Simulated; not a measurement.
Geometry relaxation, with input and output: CuSi15O32 (part 1 of 3)

CuSi15O32 (defect cell, 48 atoms in the cell), computed with DFT PBE, scalar-relativistic, plane waves, PAW, spin-polarised.

The structure derives from a Materials Project entry. It belongs to a series of runs on one base structure; here: Cu on a Si site (a), charge +0, atoms relaxed at the host's cell, started again with a moment of 1 μB.

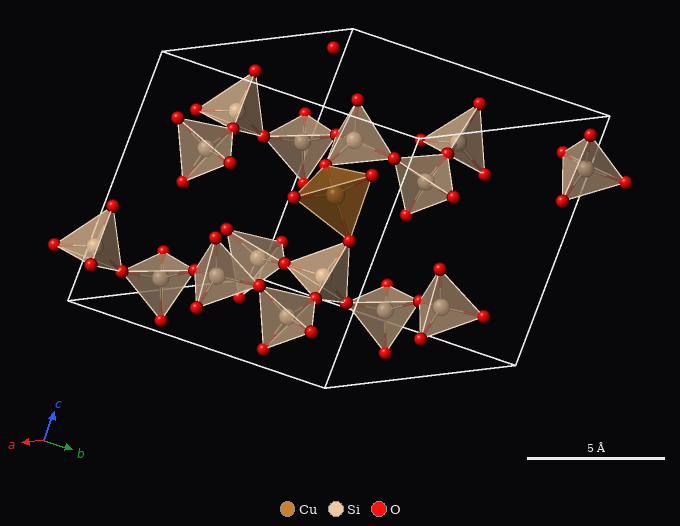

Figure 1. The starting structure (polyhedral view of the cell of the calculation, seen at an oblique angle; polyhedra are completed across the faces of the cell). An atom can appear more than once, as a periodic image.

### Results in brief

```json
{"quantity": "outcome", "value": "converged"}
{"quantity": "electrons treated", "value": "271"}
{"quantity": "free energy", "value": "−34364.7561 eV"}
{"quantity": "Fermi energy", "value": "1.505 eV"}
{"quantity": "gap on the k-point mesh", "value": "0.45 eV"}
{"quantity": "net moment of the cell", "value": "3.00 μB"}
{"quantity": "integrated absolute moment", "value": "3.09 μB"}
{"quantity": "final volume", "value": "733.73 Å³"}
{"quantity": "largest force (length of the vector) at the end", "value": "0.028 eV/Å"}
{"quantity": "hardware", "value": "4 threads of Intel Xeon @ 2.50GHz (Skylake/Cascade Lake), 189 GiB of memory available, shared host"}
{"quantity": "wall time", "value": "3.1 min (CPU time 11 min)"}
{"quantity": "peak memory", "value": "2.9 GiB"}
```

### Remarks

Semilocal DFT without U tends to delocalise the d electrons of such compounds and to underestimate the gap.

### Input
```yaml
crystal:
  lattice:
    - [5.0832710556, 5.0832710556, -7.0988987737]
    - [-5.0832710556, 5.0832710556, 7.0988987737]
    - [5.0832710556, -5.0832710556, 7.0988987737]
  atoms:
    - { symbol: Cu, position: [0.732973037, 0.6164865185, 0.6164865185], spin: 1.0 }
    - { symbol: Si, position: [0.6920990047, 0.0960495024, 0.0960495024] }
    - { symbol: Si, position: [0.1964572269, 0.0958645988, 0.5975505614] }
    - { symbol: Si, position: [0.1964572269, 0.6005926281, 0.0989066655] }
    - { symbol: Si, position: [0.5065798434, 0.4673541809, 0.7638743207] }
    - { symbol: Si, position: [0.4902051344, 0.975194894, 0.2702675815] }
    - { symbol: Si, position: [1.0175845038, 0.9950806776, 0.7889840394] }
    - { symbol: Si, position: [-0.0135093391, 0.4729225251, 0.2645123144] }
    - { symbol: Si, position: [0.5065798434, 0.5392256625, 0.2427055227] }
    - { symbol: Si, position: [0.4902051344, 0.0150102405, 0.7199375529] }
    - { symbol: Si, position: [-0.0135093391, 0.0135681358, 0.2219783465] }
    - { symbol: Si, position: [1.0175845038, 0.5225038262, 0.7286004644] }
    - { symbol: Si, position: [0.3038285087, 0.1629084073, 0.1649723724] }
    - { symbol: Si, position: [0.3038285087, 0.6409201014, 0.6388561364] }
    - { symbol: Si, position: [0.7838255933, 0.6419127967, 0.1419127967] }
    - { symbol: Si, position: [0.7857262824, 0.1428631412, 0.6428631412] }
    - { symbol: O, position: [0.8790347952, 0.568506694, 0.6028482468] }
    - { symbol: O, position: [0.8183961306, 0.0336212702, 0.112899143] }
    - { symbol: O, position: [0.3211323647, 0.0337009466, 0.6090993282] }
    - { symbol: O, position: [0.3241074182, 0.537840773, 0.1191056787] }
    - { symbol: O, position: [0.1540048744, 0.5242305058, 0.450793796] }
    - { symbol: O, position: [0.2049694907, 0.0868084422, 0.972819161] }
    - { symbol: O, position: [0.6596190893, 0.0280306598, 0.456196072] }
    - { symbol: O, position: [0.6559818356, 0.5216548446, 0.9572523642] }
    - { symbol: O, position: [0.8790347952, 0.8105281012, 0.7761865484] }
    - { symbol: O, position: [0.8183961306, 0.2847748604, 0.2054969876] }
    - { symbol: O, position: [0.3241074182, 0.2862666453, 0.7050017395] }
    - { symbol: O, position: [0.3211323647, 0.7874314181, 0.2120330364] }
    - { symbol: O, position: [0.4528501698, 0.3567387435, 0.2231587721] }
    - { symbol: O, position: [0.4176768808, 0.8291262542, 0.6528776533] }
    - { symbol: O, position: [0.91517519, 0.8277022759, 0.1569247284] }
    - { symbol: O, position: [0.918682769, 0.3294024489, 0.6610809104] }
    - { symbol: O, position: [0.1540048744, 0.1297743686, 0.2032110784] }
    - { symbol: O, position: [0.2049694907, 0.6181610485, 0.7321503297] }
    - { symbol: O, position: [0.6559818356, 0.634326991, 0.1987294714] }
    - { symbol: O, position: [0.6596190893, 0.1315884295, 0.7034230174] }
    - { symbol: O, position: [0.591618878, 0.6364346658, 0.4261756906] }
    - { symbol: O, position: [0.5592853806, 0.069857362, 0.90640273] }
    - { symbol: O, position: [0.0571166163, 0.0680218409, 0.4091558848] }
    - { symbol: O, position: [0.0718902798, 0.5798362389, 0.9092648861] }
    - { symbol: O, position: [0.4528501698, 0.5961114264, 0.7296913978] }
    - { symbol: O, position: [0.4176768808, 0.0885506266, 0.2647992275] }
    - { symbol: O, position: [0.918682769, 0.08928032, 0.7576018585] }
    - { symbol: O, position: [0.91517519, 0.5874729142, 0.2582504616] }
    - { symbol: O, position: [0.591618878, 0.4551842122, 0.6654431874] }
    - { symbol: O, position: [0.5592853806, 0.9894280187, 0.1528826507] }
    - { symbol: O, position: [0.0718902798, 0.9920540408, 0.6626253937] }
    - { symbol: O, position: [0.0571166163, 0.4890947754, 0.1479607315] }
  host:
    lattice:
      - [5.0832710556, 0.0, 0.0]
      - [0.0, 5.0832710556, 0.0]
      - [0.0, 0.0, 7.0988987737]
    atoms:
      - { symbol: Si, position: [0.7060628818, 0.7060628818, 0.5] }
      - { symbol: Si, position: [0.7939371182, 0.2060628818, 0.75] }
      - { symbol: Si, position: [0.2060628818, 0.7939371182, 0.25] }
      - { symbol: Si, position: [0.2939371182, 0.2939371182, 0.0] }
      - { symbol: O, position: [0.9063931383, 0.7588500267, 0.3257041566] }
      - { symbol: O, position: [0.0936068617, 0.2411499733, 0.8257041566] }
      - { symbol: O, position: [0.7588500267, 0.9063931383, 0.6742958434] }
      - { symbol: O, position: [0.2588500267, 0.5936068617, 0.0757041566] }
      - { symbol: O, position: [0.2411499733, 0.0936068617, 0.1742958434] }
      - { symbol: O, position: [0.4063931383, 0.7411499733, 0.4242958434] }
      - { symbol: O, position: [0.5936068617, 0.2588500267, 0.9242958434] }
      - { symbol: O, position: [0.7411499733, 0.4063931383, 0.5757041566] }
basis:
  ecutwfc: 420
  xc_grid: 2
kpoints:
  mp_grid: { grid: [2, 2, 2], shift: [0.5, 0.5, 0.5] }
hamiltonian:
  xc: pbe
scf:
  occupations: { method: gaussian, width: 0.01 }
output:
  forces: true
  stress: false
  eigenvalues: true
  populations: true
  charged_corrections:
    defect_position: [0.70606288, 0.60303144, 0.60303144]
    epsilon: [[4.1123, 0.0, 0.0], [0.0, 4.1123, 0.0], [0.0, 0.0, 3.9219]]
  write_density: true
  write_potential: true
  elf: true
  volumetric_format: npy
magnetization:
  spin_polarized: true
relax:
  adjacent_minimum: "off"
  f_tol: 0.025
  max_steps: 45
```

Launched with:
```bash
dft run input.yaml --threads 4 --pin off --max-ram 10240MiB --backend cpu --events-out ev --progress --plain --runs-dir out
```

### Log
```
Engine: dft, x86_64-unknown-linux-gnu
Pseudopotentials: kind: paw
Pseudopotential: Cu, paw, valence charge 19, recommended cutoff 420 eV (normal), Cu.paw
Pseudopotential: Si, paw, valence charge 4, recommended cutoff 420 eV (normal), Si.paw
Pseudopotential: O, paw, valence charge 6, recommended cutoff 420 eV (normal), O.paw
Functional definition: PBE
  parameter kappa = 0.804
  parameter beta = 0.06672455060314922
  exchange = pbe_x(kappa = kappa, mu = beta*pi^2/3)
  correlation = pbe_c(beta = beta)
Crystal: 48 atoms, lattice volume = 733.732 Å³
Basis set: ecut = 420 eV, 14303 PW (Γ), exchange–correlation on 144×144×144 points (8 copies of the dense FFT grid, shifted against one another)
Bands: 184, of which v1, the nominal top of the filled ones, is band 136 counted from 1 (135 counted from 0)
Symmetry: 2 space group operations
Space group: C2 (ITA 5), of the structure as read, at distance tolerance 9.0e-5 Å
Magnetic group: BNS 5.13 (UNI 20), of the structure as read, at distance tolerance 9.0e-5 Å
k-points: 3 of 8 (time reversal used)
Non-local potential: Cu, projectors of the file, l = 0: 3, l = 1: 2, l = 2: 3, l = 3: 1
Non-local potential: Si, projectors of the file, l = 0: 2, l = 1: 2, l = 2: 2
Non-local potential: O, projectors of the file, l = 0: 2, l = 1: 2, l = 2: 1
PAW form: soft (Blöchl's): semilocal exchange-correlation on the pseudo side does not see the compensation charge
PAW one-centre angular grid: Cu, 590 points (default); XC on 64 Gauss nodes
PAW one-centre angular grid: Si, 110 points (default); XC on 64 Gauss nodes
PAW one-centre angular grid: O, 110 points (default); XC on 64 Gauss nodes
Initial density: superposition of atomic densities (chi_scale 0.1, normalization cell, long waves kept (reshape's long-wave potential 0.46 eV rms))
Starting moments: Σ|m| = 1 μB on 1 of 48 sites
Initial wavefunctions: pseudopotential atomic-orbital guess
Functional: x = pbe(κ = 0.804, μ = 0.2195149727645171), c = pbe(β = 0.06672455060314922)
SCF iter   1: F=—  HF=-34393.321262 eV  |F-HF|=—  |Δ(HF+E_count)|=         —  Δρ=7.24e-2 (↑5.55e-2 ↓7.24e-2)  dr2=1.32e2  dr2_m=2.16e0  M=0.018 μB ∫|m|=0.096 μB  β_m=0.30  ethr=3.10e-3  ⟨swp⟩=6.0  Hψ=4769  notcnv=0  defer=106
preconditioner: auto → none  [metal: Δε(μ)=0.005 eV  Ē_g=17.364 eV  σ=0.010 eV  W_gap=0.26  n_scr=168 (ndim 8)  ℏωp=22.2 eV  f_vac=0.152  D(μ)=106.72/eV (n_scr^D=1678)  sad-step TF]
SCF iter   2: F=—  HF=-34371.818890 eV  |F-HF|=—  |Δ(HF+E_count)|=    2.15e1  Δρ=3.34e-2 (↑3.34e-2 ↓3.31e-2)  dr2=3.07e1  dr2_m=2.66e-1  M=1.665 μB ∫|m|=1.669 μB  β_m=0.30  ethr=3.10e-3  ⟨swp⟩=3.5  Hψ=2689  notcnv=0  defer=256
SCF iter   3: F=—  HF=-34372.335587 eV  |F-HF|=—  |Δ(HF+E_count)|=   5.17e-1  Δρ=4.49e-2 (↑2.80e-2 ↓4.49e-2)  dr2=7.03e1  dr2_m=1.02e0  M=0.030 μB ∫|m|=0.135 μB  β_m=0.30  ethr=3.10e-3  ⟨swp⟩=3.0  Hψ=2145  notcnv=0  defer=254
SCF iter   4: F=—  HF=-34364.228995 eV  |F-HF|=—  |Δ(HF+E_count)|=    8.11e0  Δρ=1.78e-2 (↑1.38e-2 ↓1.78e-2)  dr2=5.09e0  dr2_m=1.35e-1  M=1.211 μB ∫|m|=1.237 μB  β_m=1.00  ethr=3.10e-3  ⟨swp⟩=3.0  Hψ=1942  notcnv=0  defer=256
SCF iter   5: F=—  HF=-34365.412824 eV  |F-HF|=—  |Δ(HF+E_count)|=    1.18e0  Δρ=2.23e-2 (↑1.65e-2 ↓2.23e-2)  dr2=1.18e1  dr2_m=2.82e-1  M=1.000 μB ∫|m|=1.073 μB  β_m=0.30  ethr=1.88e-3  ⟨swp⟩=2.2  Hψ=1741  notcnv=0  defer=252
SCF iter   6: F=—  HF=-34364.755259 eV  |F-HF|=—  |Δ(HF+E_count)|=   6.58e-1  Δρ=3.87e-2 (↑1.08e-2 ↓3.87e-2)  dr2=6.49e0  dr2_m=3.65e0  M=3.000 μB ∫|m|=3.012 μB  β_m=1.00  ethr=1.88e-3  ⟨swp⟩=3.0  Hψ=1724  notcnv=0  defer=256
SCF iter   7: F=—  HF=-34364.138790 eV  |F-HF|=—  |Δ(HF+E_count)|=   6.16e-1  Δρ=1.37e-2 (↑1.02e-2 ↓1.37e-2)  dr2=9.42e-1  dr2_m=8.00e-1  M=3.000 μB ∫|m|=3.025 μB  β_m=0.30  ethr=1.88e-3  ⟨swp⟩=2.0  Hψ=2115  notcnv=0  defer=254
SCF iter   8: F=—  HF=-34364.464698 eV  |F-HF|=—  |Δ(HF+E_count)|=   3.26e-1  Δρ=7.75e-3 (↑7.75e-3 ↓3.08e-3)  dr2=6.40e-1  dr2_m=1.07e-1  M=3.000 μB ∫|m|=3.036 μB  β_m=1.00  ethr=3.48e-4  ⟨swp⟩=2.0  Hψ=1690  notcnv=0  defer=259
SCF iter   9: F=—  HF=-34364.689078 eV  |F-HF|=—  |Δ(HF+E_count)|=   2.24e-1  Δρ=2.93e-3 (↑2.93e-3 ↓2.69e-3)  dr2=1.32e-1  dr2_m=3.49e-2  M=3.000 μB ∫|m|=3.053 μB  β_m=0.30  ethr=2.36e-4  ⟨swp⟩=2.0  Hψ=2117  notcnv=0  defer=259
SCF iter  10: F=—  HF=-34364.710856 eV  |F-HF|=—  |Δ(HF+E_count)|=   2.18e-2  Δρ=2.13e-3 (↑2.13e-3 ↓1.26e-3)  dr2=4.49e-2  dr2_m=1.22e-2  M=3.000 μB ∫|m|=3.059 μB  β_m=1.00  ethr=4.87e-5  ⟨swp⟩=2.8  Hψ=1704  notcnv=0  defer=259
SCF iter  11: F=—  HF=-34364.739543 eV  |F-HF|=—  |Δ(HF+E_count)|=   2.87e-2  Δρ=1.42e-3 (↑6.24e-4 ↓1.42e-3)  dr2=1.82e-2  dr2_m=5.31e-3  M=3.000 μB ∫|m|=3.070 μB  β_m=0.30  ethr=1.66e-5  ⟨swp⟩=2.2  Hψ=1899  notcnv=0  defer=259
SCF iter  12: F=—  HF=-34364.744919 eV  |F-HF|=—  |Δ(HF+E_count)|=   5.38e-3  Δρ=5.03e-4 (↑4.38e-4 ↓5.03e-4)  dr2=2.42e-3  dr2_m=8.64e-4  M=3.000 μB ∫|m|=3.074 μB  β_m=1.00  ethr=6.73e-6  ⟨swp⟩=3.3  Hψ=1814  notcnv=0  defer=259
SCF iter  13: F=—  HF=-34364.750642 eV  |F-HF|=—  |Δ(HF+E_count)|=   5.72e-3  Δρ=1.93e-4 (↑1.78e-4 ↓1.93e-4)  dr2=6.16e-4  dr2_m=7.65e-5  M=3.000 μB ∫|m|=3.079 μB  β_m=1.00  ethr=8.92e-7  ⟨swp⟩=2.0  Hψ=1707  notcnv=0  defer=259
SCF iter  14: F=—  HF=-34364.753065 eV  |F-HF|=—  |Δ(HF+E_count)|=   2.42e-3  Δρ=1.37e-4 (↑9.55e-5 ↓1.37e-4)  dr2=7.65e-5  dr2_m=7.81e-5  M=3.000 μB ∫|m|=3.082 μB  β_m=0.30  ethr=2.27e-7  ⟨swp⟩=2.0  Hψ=1667  notcnv=0  defer=259
SCF iter  15: F=—  HF=-34364.754529 eV  |F-HF|=—  |Δ(HF+E_count)|=   1.46e-3  Δρ=8.03e-5 (↑7.44e-5 ↓8.03e-5)  dr2=2.74e-5  dr2_m=3.41e-5  M=3.000 μB ∫|m|=3.083 μB  β_m=0.30  ethr=2.82e-8  ⟨swp⟩=2.0  Hψ=1664  notcnv=0  defer=259
Mixer restart at iter 15: flushing history
spin-set hold released at iteration 15 (site moments' squared step at or under half its running peak, from the soft ceiling on): the magnetisation degrees of freedom join the quasi-Newton model from the next iteration; the mixer history was flushed
SCF iter  16: F=—  HF=-34364.755284 eV  |F-HF|=—  |Δ(HF+E_count)|=   7.55e-4  Δρ=1.11e-4 (↑6.19e-5 ↓1.11e-4)  dr2=4.51e-5  dr2_m=4.08e-5  M=3.000 μB ∫|m|=3.084 μB  β_m=0.58  ethr=1.01e-8  ⟨swp⟩=2.0  Hψ=1658  notcnv=0  defer=259
SCF iter  17: F=—  HF=-34364.757265 eV  |F-HF|=—  |Δ(HF+E_count)|=   1.98e-3  Δρ=1.30e-3 (↑1.44e-4 ↓1.30e-3)  dr2=1.35e-2  dr2_m=2.30e-3  M=3.000 μB ∫|m|=3.086 μB  β_m=0.58  ethr=1.01e-8  ⟨swp⟩=3.0  Hψ=2276  notcnv=0  defer=259
SCF iter  18: F=—  HF=-34364.756087 eV  |F-HF|=—  |Δ(HF+E_count)|=   1.18e-3  Δρ=9.13e-5 (↑2.64e-5 ↓9.13e-5)  dr2=1.02e-4  dr2_m=1.40e-5  M=3.000 μB ∫|m|=3.087 μB  β_m=0.49  ethr=1.01e-8  ⟨swp⟩=3.0  Hψ=2292  notcnv=0  defer=259
SCF iter  19: F=—  HF=-34364.756080 eV  |F-HF|=—  |Δ(HF+E_count)|=   7.17e-6  Δρ=6.27e-5 (↑2.82e-5 ↓6.27e-5)  dr2=3.80e-5  dr2_m=8.39e-6  M=3.000 μB ∫|m|=3.087 μB  β_m=0.45  ethr=1.01e-8  ⟨swp⟩=2.0  Hψ=1674  notcnv=0  defer=259
SCF iter  20: F=-34364.756076 eV  HF=-34364.756078 eV  |F-HF|=2.42e-6  |Δ(HF+E_count)|=   1.96e-6  Δρ=1.90e-5 (↑1.56e-5 ↓1.90e-5)  dr2=3.15e-6  dr2_m=1.35e-6  M=3.000 μB ∫|m|=3.087 μB  ethr=5.77e-9  ⟨swp⟩=20.2  Hψ=11043  notcnv=0
SCF 1 converged in 20 iterations: F = -34364.756076 eV  dr2 = 3.15e-6
  greatest PAW one-centre occupation: 1.000 electrons in one spin orbital (limit 2), on the Cu atom at site 0 (counted from 0), in its partial waves of l = 0
relax step   1: F+E_penalty+E_count = -34364.75607553 eV  Δ(F+E_penalty+E_count) = +0.000e0 eV  max|allowed force component| = 2.468e-2 eV/Å  Δτ_max = 0.0000 Å  (20 SCF iters, dr2 threshold 1.56e-5 eV, accepted)
Initial density: handed on by an earlier stage of this run
Starting moments: Σ|m| = 1 μB on 1 of 48 sites; this step starts from the density that it was given
Initial wavefunctions: those handed on with the density
iter 1 solved again at ethr=1.16e-9 eV; its pass at ethr=3.10e-3 eV (dr2=3.16e-6 eV) is discarded
SCF iter   1: F=—  HF=-34364.756078 eV  |F-HF|=—  |Δ(HF+E_count)|=         —  Δρ=1.90e-5 (↑1.56e-5 ↓1.90e-5)  dr2=3.16e-6  dr2_m=1.35e-6  M=3.000 μB ∫|m|=3.087 μB  β_m=0.30  ethr=1.16e-9  ⟨swp⟩=1.0  Hψ=2592  notcnv=0
preconditioner: auto → Resta (q_TF=auto, 2.311 Å⁻¹)  ε∞=2.9  [insulator: Δε(μ)=0.455 eV  Ē_g=16.009 eV  σ=0.010 eV  W_gap=1.00  n_scr=168 (ndim 8)  ℏωp=22.2 eV  f_vac=0.256  D(μ)=0.00/eV (n_scr^D=0)  ε∞_Penn≈2.9]
spin=Collinear: Resta preconditioning applied to the charge; magnetization (m = ρ↑ − ρ↓) channel mixes plain (no charge-response kernel on spin).
SCF iter   2: F=—  HF=-34364.756078 eV  |F-HF|=—  |Δ(HF+E_count)|=   5.28e-8  Δρ=1.58e-5 (↑1.01e-5 ↓1.58e-5)  dr2=1.69e-6  dr2_m=6.97e-7  M=3.000 μB ∫|m|=3.087 μB  β_m=0.27  ethr=1.16e-9  ⟨swp⟩=2.0  Hψ=1562  notcnv=0
SCF iter   3: F=—  HF=-34364.756078 eV  |F-HF|=—  |Δ(HF+E_count)|=   3.22e-8  Δρ=1.21e-5 (↑8.07e-6 ↓1.21e-5)  dr2=3.38e-7  dr2_m=6.08e-7  M=3.000 μB ∫|m|=3.087 μB  β_m=0.32  ethr=6.23e-10  ⟨swp⟩=2.0  Hψ=1655  notcnv=0
SCF iter   4: F=—  HF=-34364.756078 eV  |F-HF|=—  |Δ(HF+E_count)|=   1.63e-7  Δρ=5.97e-6 (↑5.97e-6 ↓5.74e-6)  dr2=2.73e-7  dr2_m=1.70e-7  M=3.000 μB ∫|m|=3.087 μB  β_m=0.33  ethr=1.25e-10  ⟨swp⟩=2.0  Hψ=1655  notcnv=0
iter 5 did not close the SCF: its close was put off for a magnetic moment that had not settled (scf_convergence_deferred on its scf_iter line)
SCF iter   5: F=-34364.756078 eV  HF=-34364.756078 eV  |F-HF|=1.30e-9  |Δ(HF+E_count)|=   9.03e-8  Δρ=2.17e-6 (↑1.87e-6 ↓2.17e-6)  dr2=1.17e-8  dr2_m=2.47e-8  M=3.000 μB ∫|m|=3.087 μB  β_m=0.37  ethr=3.69e-11  ⟨swp⟩=6.2  Hψ=6255  notcnv=0
SCF iter   6: F=-34364.756078 eV  HF=-34364.756078 eV  |F-HF|=1.56e-9  |Δ(HF+E_count)|=   1.12e-8  Δρ=9.36e-7 (↑5.17e-7 ↓9.36e-7)  dr2=3.71e-9  dr2_m=3.12e-9  M=3.000 μB ∫|m|=3.087 μB  ethr=4.33e-12  ⟨swp⟩=6.0  Hψ=5910  notcnv=0
SCF 2 converged in 6 iterations: F = -34364.756078 eV  dr2 = 3.71e-9
relax step   2: F+E_penalty+E_count = -34364.75607824 eV  Δ(F+E_penalty+E_count) = -2.708e-6 eV  max|allowed force component| = 2.466e-2 eV/Å  Δτ_max = 0.0000 Å  (6 SCF iters, accepted)
```

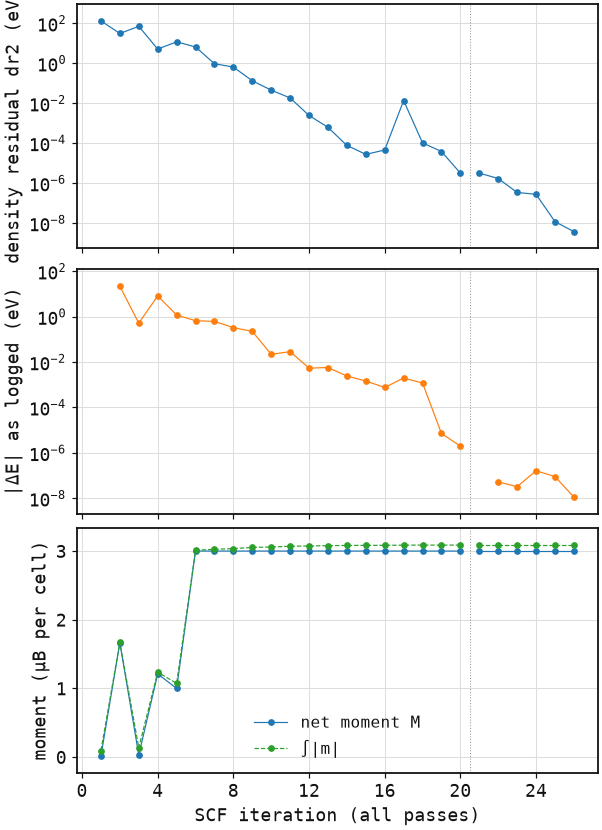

Figure 2. Convergence of the self-consistent field: density residual dr2, size of the energy change and magnetic moment against the SCF iteration. The dotted lines part the SCF passes of the relaxation: geometry steps, rejected trials and re-solves on a re-selected basis. The passes take 20 and 6 iterations. The net moment goes from 0.0 to 3.0 μB per cell.

```
SCF converged after 6 iterations
Magnetization: 3.0000 μB (137.0000 up, 134.0000 down)
Absolute magnetization: 3.0874 μB (∫|ρ↑−ρ↓|, with the PAW one-centre terms)
Spin contamination: 0.0053 ħ² per cell (⟨S²⟩ above its minimum at these occupations)
```
